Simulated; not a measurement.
# Run report: Au, geometry relaxation

The run: geometry relaxation of Au (2 atoms in the cell). Method and program: DFT PBE, scalar-relativistic, plane waves, PAW, no spin polarisation.

The structure was made by a generator, so it may or may not be a known phase. Figures and captions count atoms from 1; the log counts them from 0 in places.

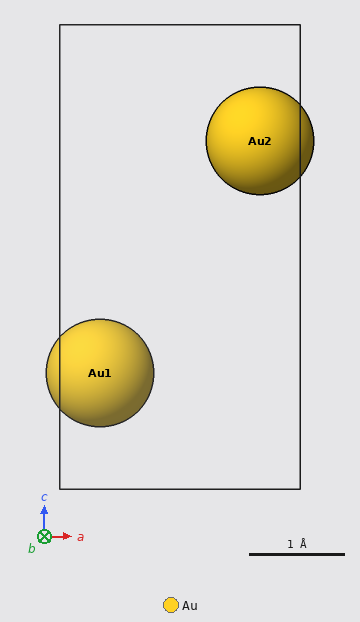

Fig. 1: The input geometry (ball-and-stick view of the cell of the calculation, along the b axis; atoms are numbered from 1 in the order of the input). Near neighbours in the crystal (not all of them lie inside the picture): Au has 12 Au at 2.92 to 2.97 Å.

Results in brief

| quantity | value |
| --- | --- |
| outcome | converged |
| space group (tolerance 0.01 Å) | P6₃/mmc (194) |
| electrons treated | 38 |
| free energy | −26298.6656 eV |
| Fermi energy | 19.147 eV |
| gap on the k-point mesh | none (metallic) |
| pressure | 0.00 GPa |
| final volume | 36.01 Å³ |
| largest force (length of the vector) at the end | under 0.001 eV/Å |
| final cell | a = 2.916 Å, b = 2.916 Å, c = 4.891 Å, α = 90.00°, β = 90.00°, γ = 120.00° |
| hardware | 1 thread of Arm Neoverse V2, 24 GiB of memory available, shared host |
| wall time | 2 min |
| peak memory | 0.83 GiB |

Notes

Spin–orbit coupling is left out, which matters for Au.

Input
```yaml
crystal:
  lattice:
    - [1.4599474047, -2.5248273753, 0.0]
    - [1.4599474047, 2.5248273753, 0.0]
    - [0.0, 0.0, 4.8867701754]
  atoms:
    - { symbol: Au, position: [0.1668645905, 0.8331354095, 0.25] }
    - { symbol: Au, position: [0.8331354095, 0.1668645905, 0.75] }
basis:
  ecutwfc: 420
kpoints:
  mp_grid: { grid: [22, 22, 12] }
hamiltonian:
  xc: pbe
scf:
  occupations: { method: fermi_dirac, width: 0.15 }
output:
  forces: true
  stress: true
  eigenvalues: true
relax:
  adjacent_minimum: "off"
  f_tol: 0.001
  max_steps: 60
  cell: { stress_tol: 0.01 }
```

Launch command:
```bash
dft run input.yaml --threads 1 --pin off --max-ram 2560MiB --backend cpu --events-out ev --progress --plain --runs-dir out
```

Output
```
Engine: dft, aarch64-unknown-linux-gnu
Pseudopotentials: kind: paw
Pseudopotential: Au, paw, valence charge 19, recommended cutoff 420 eV (normal), Au.paw
Functional definition: PBE
  parameter kappa = 0.804
  parameter beta = 0.06672455060314922
  exchange = pbe_x(kappa = kappa, mu = beta*pi^2/3)
  correlation = pbe_c(beta = beta)
Crystal: 2 atoms, lattice volume = 36.026 Å³
Basis set: ecut = 420 eV, 701 PW (Γ), exchange–correlation on 40×40×72 points (8 copies of the dense FFT grid, shifted against one another)
Bands: 23, of which v1, the nominal top of the filled ones, is band 19 counted from 1 (18 counted from 0)
Symmetry: 8 space group operations
Space group: Cmcm (ITA 63), of the structure as read, at distance tolerance 3.3e-5 Å
k-points: 931 of 5808
Non-local potential: Au, projectors of the file, l = 0: 3, l = 1: 2, l = 2: 2, l = 3: 1
PAW form: soft (Blöchl's): semilocal exchange-correlation on the pseudo side does not see the compensation charge
PAW one-centre angular grid: Au, 590 points (default); XC on 64 Gauss nodes
Initial density: superposition of atomic densities (neutral atoms: chi_scale 0, normalization atom), corrected by the library's trained network
Initial wavefunctions: pseudopotential atomic-orbital guess
Functional: x = pbe(κ = 0.804, μ = 0.2195149727645171), c = pbe(β = 0.06672455060314922)
SCF iter   1: F=—  HF=-26298.663824 eV  |F-HF|=—  |Δ(HF+E_count)|=         —  Δρ=1.91e-3  dr2=3.12e-4  ethr=1.77e-3  ⟨swp⟩=4.4  Hψ=78784  notcnv=0
preconditioner: auto → Kerker (q_TF=auto, 2.753 Å⁻¹)  [metal: Δε(μ)=0.006 eV  Ē_g=10.580 eV  σ=0.150 eV  W_gap=0.01  n_scr=10 (ndim 8)  ℏωp=29.0 eV  f_vac=0.000  D(μ)=0.65/eV (n_scr^D=2)]
SCF iter   2: F=—  HF=-26298.665312 eV  |F-HF|=—  |Δ(HF+E_count)|=   1.49e-3  Δρ=1.13e-3  dr2=1.15e-4  ethr=8.21e-7  ⟨swp⟩=2.5  Hψ=47909  notcnv=0
SCF iter   3: F=—  HF=-26298.665608 eV  |F-HF|=—  |Δ(HF+E_count)|=   2.95e-4  Δρ=7.73e-5  dr2=6.65e-7  ethr=3.03e-7  ⟨swp⟩=2.0  Hψ=31778  notcnv=0
SCF iter   4: F=—  HF=-26298.665607 eV  |F-HF|=—  |Δ(HF+E_count)|=   2.79e-7  Δρ=2.70e-5  dr2=6.04e-8  ethr=1.75e-9  ⟨swp⟩=2.0  Hψ=31594  notcnv=0
iter 5 did not close the SCF: its close was put off for the readings that it lacked (scf_convergence_deferred on its scf_iter line)
SCF iter   5: F=-26298.665607 eV  HF=-26298.665607 eV  |F-HF|=9.82e-11  |Δ(HF+E_count)|=   1.50e-7  Δρ=3.24e-6  dr2=2.79e-9  ethr=1.59e-10  ⟨swp⟩=2.0  Hψ=31249  notcnv=0
SCF iter   6: F=-26298.665607 eV  HF=-26298.665607 eV  |F-HF|=2.91e-11  |Δ(HF+E_count)|=  4.22e-10  Δρ=8.00e-7  dr2=1.83e-10  ethr=7.35e-12  ⟨swp⟩=1.1  Hψ=62764  notcnv=0
SCF 1 converged in 6 iterations: F = -26298.665607 eV  dr2 = 1.83e-10
  greatest PAW one-centre occupation: 1.000 electrons in one spin orbital (limit 2), on the Au atom at site 1 (counted from 0), in its partial waves of l = 0
relax step   1: F+E_penalty+E_count = -26298.66560737 eV  Δ(F+E_penalty+E_count) = +0.000e0 eV  max|allowed force component| = 2.507e-5 eV/Å  Δτ_max = 0.0000 Å  P = -0.063 GPa  Ω = 36.026 Å³  (6 SCF iters, dr2 threshold 1.00e-7 eV, accepted)
Crystal: 2 atoms, lattice volume = 35.982 Å³
Initial density: handed on by an earlier stage of this run
Initial wavefunctions: those handed on with the density
iter 1 solved again at ethr=2.64e-8 eV; its pass at ethr=3.10e-3 eV (dr2=1.00e-5 eV) is discarded
SCF iter   1: F=—  HF=-26298.665635 eV  |F-HF|=—  |Δ(HF+E_count)|=         —  Δρ=1.28e-4  dr2=4.43e-6  ethr=2.64e-8  ⟨swp⟩=2.2  Hψ=101153  notcnv=0
preconditioner: auto → Kerker (q_TF=auto, 2.753 Å⁻¹)  [metal: Δε(μ)=0.003 eV  Ē_g=10.591 eV  σ=0.150 eV  W_gap=0.00  n_scr=10 (ndim 8)  ℏωp=29.0 eV  f_vac=0.000  D(μ)=0.65/eV (n_scr^D=2)]
SCF iter   2: F=—  HF=-26298.665631 eV  |F-HF|=—  |Δ(HF+E_count)|=   4.58e-6  Δρ=6.95e-5  dr2=1.12e-6  ethr=1.17e-8  ⟨swp⟩=2.1  Hψ=31297  notcnv=0
SCF iter   3: F=-26298.665630 eV  HF=-26298.665630 eV  |F-HF|=6.65e-9  |Δ(HF+E_count)|=   2.09e-7  Δρ=1.24e-5  dr2=3.10e-8  ethr=1.12e-10  ⟨swp⟩=3.2  Hψ=90768  notcnv=0
SCF 2 converged in 3 iterations: F = -26298.665630 eV  dr2 = 3.10e-8
relax step   2: F+E_penalty+E_count = -26298.66563036 eV  Δ(F+E_penalty+E_count) = -2.298e-5 eV  max|allowed force component| = 2.502e-4 eV/Å  Δτ_max = 0.0002 Å  P = +0.112 GPa  Ω = 35.982 Å³  energy of the carried Pulay correction = +1.485e-5 eV  (3 SCF iters, dr2 threshold 4.25e-8 eV, accepted)
Crystal: 2 atoms, lattice volume = 36.006 Å³
iter 1 solved again at ethr=1.19e-9 eV; its pass at ethr=3.10e-3 eV (dr2=4.53e-7 eV) is discarded
SCF iter   1: F=—  HF=-26298.665637 eV  |F-HF|=—  |Δ(HF+E_count)|=         —  Δρ=4.59e-5  dr2=7.70e-7  ethr=1.19e-9  ⟨swp⟩=2.8  Hψ=105730  notcnv=0
preconditioner: auto → Kerker (q_TF=auto, 2.753 Å⁻¹)  [metal: Δε(μ)=0.003 eV  Ē_g=10.586 eV  σ=0.150 eV  W_gap=0.01  n_scr=10 (ndim 8)  ℏωp=29.0 eV  f_vac=0.000  D(μ)=0.65/eV (n_scr^D=2)]
SCF iter   2: F=—  HF=-26298.665634 eV  |F-HF|=—  |Δ(HF+E_count)|=   3.81e-6  Δρ=2.30e-5  dr2=1.72e-7  ethr=1.19e-9  ⟨swp⟩=2.6  Hψ=32019  notcnv=0
SCF iter   3: F=-26298.665633 eV  HF=-26298.665633 eV  |F-HF|=3.57e-10  |Δ(HF+E_count)|=   4.51e-8  Δρ=5.42e-6  dr2=6.64e-9  ethr=1.13e-10  ⟨swp⟩=4.0  Hψ=71250  notcnv=0
SCF 3 converged in 3 iterations: F = -26298.665633 eV  dr2 = 6.64e-9
relax step   3: F+E_penalty+E_count = -26298.66563350 eV  Δ(F+E_penalty+E_count) = -3.138e-6 eV  max|allowed force component| = 2.247e-4 eV/Å  Δτ_max = 0.0001 Å  P = +0.021 GPa  Ω = 36.006 Å³  energy of the carried Pulay correction = +7.032e-6 eV  (3 SCF iters, dr2 threshold 4.30e-8 eV, accepted)
Crystal: 2 atoms, lattice volume = 36.012 Å³
iter 1 solved again at ethr=9.45e-9 eV; its pass at ethr=3.10e-3 eV (dr2=3.59e-6 eV) is discarded
SCF iter   1: F=—  HF=-26298.665638 eV  |F-HF|=—  |Δ(HF+E_count)|=         —  Δρ=7.75e-5  dr2=1.34e-6  ethr=9.45e-9  ⟨swp⟩=2.1  Hψ=99605  notcnv=0
preconditioner: auto → Kerker (q_TF=auto, 2.753 Å⁻¹)  [metal: Δε(μ)=0.003 eV  Ē_g=10.588 eV  σ=0.150 eV  W_gap=0.00  n_scr=10 (ndim 8)  ℏωp=29.0 eV  f_vac=0.000  D(μ)=0.65/eV (n_scr^D=2)]
SCF iter   2: F=—  HF=-26298.665634 eV  |F-HF|=—  |Δ(HF+E_count)|=   3.89e-6  Δρ=4.51e-5  dr2=4.68e-7  ethr=3.52e-9  ⟨swp⟩=1.0  Hψ=21413  notcnv=0
SCF iter   3: F=—  HF=-26298.665634 eV  |F-HF|=—  |Δ(HF+E_count)|=   1.44e-7  Δρ=4.51e-6  dr2=5.86e-9  ethr=1.23e-9  ⟨swp⟩=2.0  Hψ=31485  notcnv=0
SCF iter   4: F=-26298.665634 eV  HF=-26298.665634 eV  |F-HF|=1.27e-10  |Δ(HF+E_count)|=  3.75e-10  Δρ=1.52e-6  dr2=3.83e-10  ethr=8.96e-12  ⟨swp⟩=4.1  Hψ=72413  notcnv=0
SCF 4 converged in 4 iterations: F = -26298.665634 eV  dr2 = 3.83e-10
relax step   4: F+E_penalty+E_count = -26298.66563410 eV  Δ(F+E_penalty+E_count) = -6.001e-7 eV  max|allowed force component| = 6.634e-5 eV/Å  Δτ_max = 0.0006 Å  P = +0.000 GPa  Ω = 36.012 Å³  energy of the carried Pulay correction = +5.208e-6 eV  (4 SCF iters, dr2 threshold 3.40e-9 eV, accepted)
Initial wavefunctions: pseudopotential atomic-orbital guess (no wavefunctions were taken with the density)
iter 1 solved again at ethr=5.26e-10 eV; its pass at ethr=3.10e-3 eV (dr2=2.00e-7 eV) is discarded
SCF iter   1: F=—  HF=-26298.665633 eV  |F-HF|=—  |Δ(HF+E_count)|=         —  Δρ=3.53e-6  dr2=8.60e-10  ethr=5.26e-10  ⟨swp⟩=4.1  Hψ=157587  notcnv=0
preconditioner: auto → Kerker (q_TF=auto, 2.753 Å⁻¹)  [metal: Δε(μ)=0.000 eV  Ē_g=10.586 eV  σ=0.150 eV  W_gap=0.00  n_scr=10 (ndim 8)  ℏωp=29.0 eV  f_vac=0.000  D(μ)=0.65/eV (n_scr^D=2)]
SCF iter   2: F=—  HF=-26298.665629 eV  |F-HF|=—  |Δ(HF+E_count)|=   3.62e-6  Δρ=1.97e-6  dr2=2.86e-10  ethr=2.26e-12  ⟨swp⟩=2.0  Hψ=39014  notcnv=0
SCF iter   3: F=—  HF=-26298.665629 eV  |F-HF|=—  |Δ(HF+E_count)|=  3.89e-10  Δρ=2.27e-7  dr2=1.10e-11  ethr=7.54e-13 (applied; sched 1.00e-12)  ⟨swp⟩=2.1  Hψ=31671  notcnv=0
SCF iter   4: F=—  HF=-26298.665629 eV  |F-HF|=—  |Δ(HF+E_count)|=  7.28e-12  Δρ=6.62e-8  dr2=1.34e-12  ethr=2.88e-14 (applied; sched 1.00e-12)  ⟨swp⟩=2.5  Hψ=31739  notcnv=0
SCF iter   5: F=-26298.665629 eV  HF=-26298.665629 eV  |F-HF|=7.28e-12  |Δ(HF+E_count)|=  1.82e-11  Δρ=1.96e-8  dr2=3.90e-14  ethr=1.00e-12  ⟨swp⟩=4.2  Hψ=73644  notcnv=0
SCF 5 converged in 5 iterations: F = -26298.665629 eV  dr2 = 3.90e-14
relax step   5: F+E_penalty+E_count = -26298.66562944 eV  Δ(F+E_penalty+E_count) = +4.654e-6 eV  max|allowed force component| = 6.299e-5 eV/Å  Δτ_max = 0.0000 Å  P = +0.000 GPa  Ω = 36.012 Å³  stress off target by 1.56e-3 GPa  SCF on the basis re-selected at this cell (its energy is not comparable with the rows above)  (5 SCF iters)
```

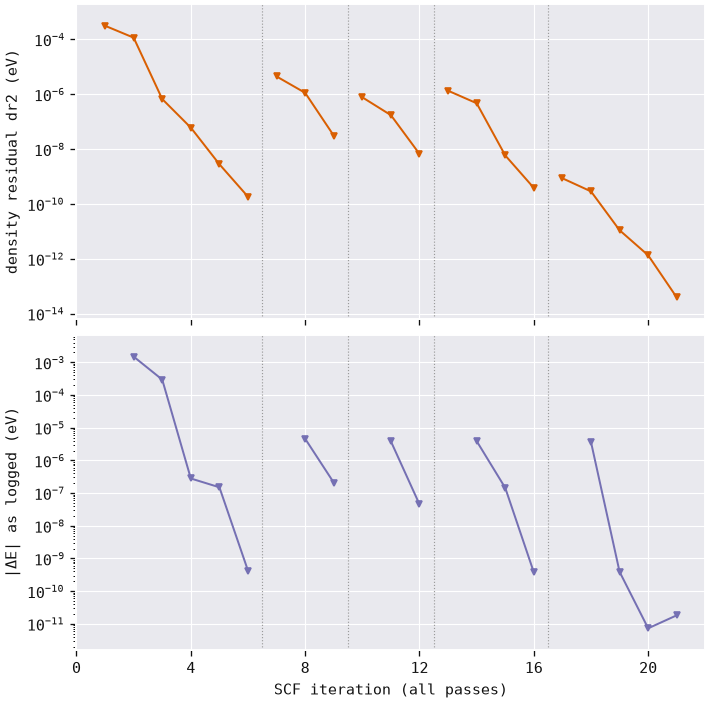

Fig. 2: Convergence of the self-consistent field: density residual dr2 and size of the energy change against the SCF iteration. The dotted lines part the SCF passes of the relaxation: geometry steps, rejected trials and re-solves on a re-selected basis. The 5 passes take 3 to 6 iterations each, 21 in all.

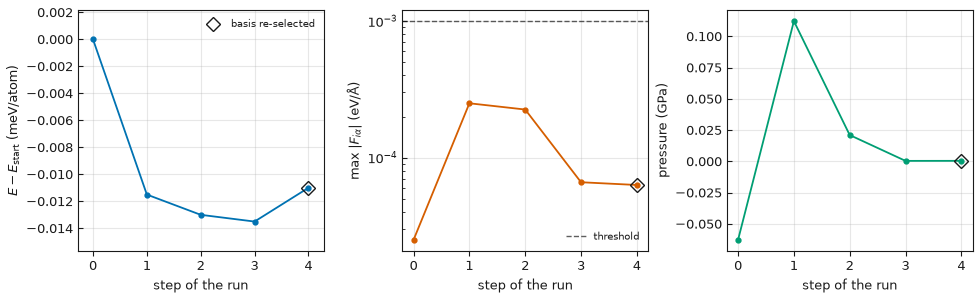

Fig. 3: Progress of the relaxation, step by step (the first geometry is step 0 here and step 1 in the log). The energy falls by next to nothing (0.0 meV per atom) in 3 geometry steps. Pressure: −0.06 GPa at the start and 0.00 GPa at the end. The atoms keep their places relative to the cell (all moves are under 0.005 Å). The space group stays P6_3/mmc (No. 194). A last SCF at the same geometry on a re-selected plane-wave basis shifts the energy by +0.0 meV per atom. (Atoms are counted from 1 in the order of the input.)

```
basis re-selected at this cell: Δ(F+E_penalty+E_count) = +4.654e-6 eV, ΔP = +0.000 GPa vs the last step (what re-selecting the basis moved, of the pressure what is left beyond the Pulay correction that the steps carried, after the strain that the cell walked since its last selection, with what the two solves' SCF thresholds leave and, on support functions, any second-order correction that the steps lacked; it is no measure of the basis error at this ecutwfc). This SCF's stress stands 1.56e-3 GPa from its target on what of the cell is left free (relax.cell.stress_tol is 1.00e-2 GPa) and its largest allowed force component is 6.30e-5 eV/Å (relax.f_tol is 1.00e-3 eV/Å): within both
SCF converged after 5 iterations
Free energy (F): -26298.665629 eV
Harris-Foulkes:  -26298.665629 eV  (|F-HF|=7.28e-12)
Internal energy: -26298.619329 eV  (E = F + TS)
E sigma→0 (E₀):  -26298.642479 eV
Entropy (-TS):   -0.046301 eV (-23.150 meV/atom)
Fermi energy:    19.147366 eV
--- Per-component energies (eV) ---
  E_band       = -461.007431
  E_kinetic    = 1208.228025
  E_local      = -3573.176379  (includes V_loc(G=0)·N_el)
  E_nonlocal   = 148.747481
  E_hartree    = 1513.953919
  E_xc         = -455.305691
  E_vxc        = -549.491726  (∫ρ·V_xc dr)
  E_paw        = -19413.509284  (= ΣΔE_a)
  E_vpaw       = -723.225481  (= ΣTr[D̂ρ^β])
  E_aug_tail   = 0.002813  (compensation charges beyond the density's cutoff)
  E_ewald      = -5727.560213
  E_smearing   = -0.046301  (= −TS)
  E_closure    = -0.000000  (closes the sum)
  Σ components = -26298.665629   (vs F -26298.665629, Δ=0.00e0)
--- Forces (eV/Å), atoms counted from 1 ---
  atom   1  Au     0.00000000     0.00006299    -0.00000000
  atom   2  Au    -0.00000000    -0.00006299     0.00000000
  max |Σ_I F_I| component: 1.36e-20 eV/Å
--- Stress (GPa, compression-positive) ---
       -0.001405       0.000000      -0.000000
        0.000000       0.001559       0.000000
       -0.000000       0.000000       0.001160
  P = ⅓ Tr σ = 0.0004 GPa (0.004 kbar)
--- Band table (eV; the first three rows and the last of 931) ---
  k-point 0: bands = ["-86.0924", "-86.0848", "-37.6168", "-37.4836", "-37.4836", "-37.4608", "-37.4608", "-37.4569", "9.8596", "12.2440", "14.5966", "14.8505", "14.8518", "15.1348", "15.1357", "15.7664", "15.7674", "17.0194", "17.0199", "18.2635", "21.6004", "33.7155", "34.7958"]
  k-point 1: bands = ["-86.0923", "-86.0850", "-37.6142", "-37.4832", "-37.4832", "-37.4612", "-37.4612", "-37.4597", "9.9148", "12.2410", "14.5839", "14.8369", "14.8382", "15.1188", "15.1197", "15.8074", "15.8084", "17.0115", "17.0120", "17.8459", "22.1260", "33.5622", "34.9052"]
  k-point 2: bands = ["-86.0919", "-86.0853", "-37.6062", "-37.4821", "-37.4821", "-37.4677", "-37.4623", "-37.4623", "10.0778", "12.2256", "14.5494", "14.8065", "14.8077", "15.0742", "15.0750", "15.9182", "15.9191", "16.9853", "16.9857", "17.0088", "23.2913", "33.2442", "34.9827"]
  k-point 930: bands = ["-86.0819", "-86.0819", "-37.6350", "-37.6350", "-37.5101", "-37.5101", "-37.5050", "-37.5050", "12.6284", "12.6284", "13.6339", "13.6339", "15.8819", "15.8819", "16.8329", "16.8329", "17.4065", "17.4065", "19.7207", "19.7207", "22.8516", "22.8516", "32.1497"]
--- Relaxed structure (4 steps of the walk, 4 accepted, 1 SCFs on fresh bases) ---
  F+E_penalty+E_count = -26298.66562944 eV   max|allowed force component| = 6.299e-5 eV/Å   (the final SCF, on the basis selected at the relaxed cell)
  cell:  # Å, volume = 36.0118 Å³
    - [1.4579502931774138, -2.5250043390640555, 7.331727424053845e-33]
    - [1.4579502931774138, 2.5250043390640555, -6.82092232764522e-33]
    - [7.836486103147337e-34, -1.3696133721076182e-32, 4.891139189446749]
  atoms:
    - { symbol: Au, position: [0.16669247268304133, 0.8333075273169587, 0.25] }
    - { symbol: Au, position: [0.8333075273169587, 0.16669247268304133, 0.7500000000000001] }
```

Trajectory as extended XYZ (Å, eV, eV/Å), 5 frames, from step=1 to step=5
```
2
Lattice="1.4599 -2.5248 0.0000 1.4599 2.5248 0.0000 0.0000 0.0000 4.8868" Properties=species:S:1:pos:R:3:forces:R:3 step=1 energy=-26298.66561 pressure_GPa=-0.06
Au    1.4599    1.6822    1.2217    0.0000   0.0000   0.0000
Au    1.4599   -1.6822    3.6651    0.0000   0.0000   0.0000
2
Lattice="1.4584 -2.5236 0.0000 1.4584 2.5236 0.0000 0.0000 0.0000 4.8883" Properties=species:S:1:pos:R:3:forces:R:3 step=2 energy=-26298.66563 pressure_GPa=0.11
Au    1.4584    1.6816    1.2221    0.0000   0.0003   0.0000
Au    1.4584   -1.6816    3.6662    0.0000  -0.0003   0.0000
2
Lattice="1.4585 -2.5243 0.0000 1.4585 2.5243 0.0000 0.0000 0.0000 4.8898" Properties=species:S:1:pos:R:3:forces:R:3 step=3 energy=-26298.66563 pressure_GPa=0.02
Au    1.4585    1.6821    1.2225    0.0000   0.0002   0.0000
Au    1.4585   -1.6821    3.6674    0.0000  -0.0002   0.0000
2
Lattice="1.4580 -2.5250 0.0000 1.4580 2.5250 0.0000 0.0000 0.0000 4.8911" Properties=species:S:1:pos:R:3:forces:R:3 step=4 energy=-26298.66563 pressure_GPa=0.00
Au    1.4580    1.6832    1.2228    0.0000   0.0001   0.0000
Au    1.4580   -1.6832    3.6684    0.0000  -0.0001   0.0000
2
Lattice="1.4580 -2.5250 0.0000 1.4580 2.5250 0.0000 0.0000 0.0000 4.8911" Properties=species:S:1:pos:R:3:forces:R:3 step=5 energy=-26298.66563 pressure_GPa=0.00
Au    1.4580    1.6832    1.2228    0.0000   0.0001   0.0000
Au    1.4580   -1.6832    3.6684    0.0000  -0.0001   0.0000
```

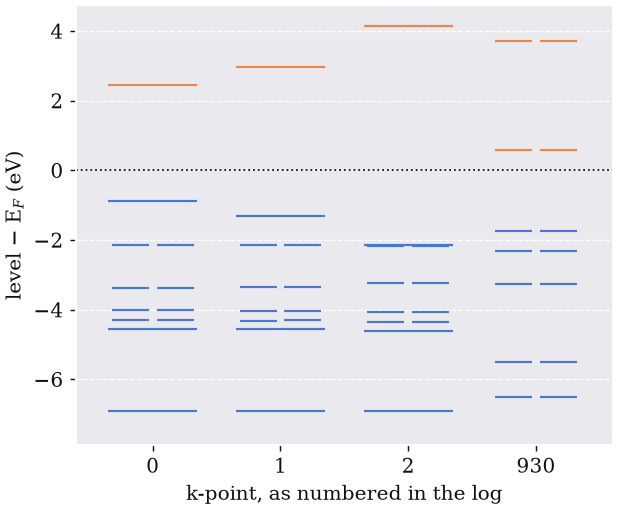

Fig. 4: Kohn–Sham levels near the Fermi level (dotted) at the few k-points that the log prints; levels within 0.02 eV of each other stand side by side. The system is metallic on the full mesh.
